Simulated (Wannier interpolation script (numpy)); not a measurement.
# Spin Hall conductivity of AlRu

AlRu (space group Pm3̄m, No. 221), with a = 2.992 Å. PBE with spin–orbit coupling in the unnamed code, Wannier interpolation from 5 × 5 × 5 to 105 × 105 × 105 k-points, with Fermi occupations at 300 K. The component σ^z_xy gives the flow along x of spin along z when the field points along y; the unit is (ħ/e) S/cm, and numbers given in ħ/2e are twice as large. In this cubic crystal one number holds for every such set of perpendicular axes, up to the sign.

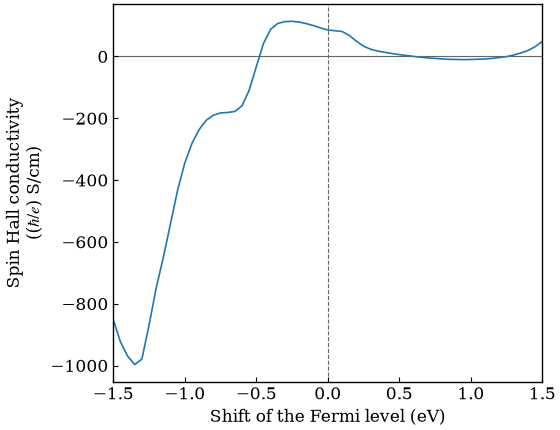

## Questions

1. What spin Hall conductivity does the plot give for the neutral crystal?
2. Where does the curve lie farthest from zero?
3. Would a small change of filling matter?

## Answers

1. 86 (ħ/e) S/cm.
2. At −1.35 eV, where it reaches −997 (ħ/e) S/cm.
3. Somewhat: within ±0.1 eV the value runs from 81 to 100 (ħ/e) S/cm.

Quantum ESPRESSO, with its own potentials, gives 113 (ħ/e) S/cm for the same cell, so the digits say more than the method can. Small kinks in the curve can come from the finite mesh. Shifting the Fermi level leaves the bands as they are, which real doping does only roughly. This is the intrinsic part alone; skew scattering and side jump are left out.

Values given without a source come from calculations.

Run time: 76 s on 2 threads of Arm Neoverse V2, shared host (Wannier interpolation script, sums over meshes up to 105×105×105, PBE, spin-orbit, AlRu, 2 atoms, k-mesh 5×5×5, cutoff 910 eV). The earlier runs whose files it reads are not counted.
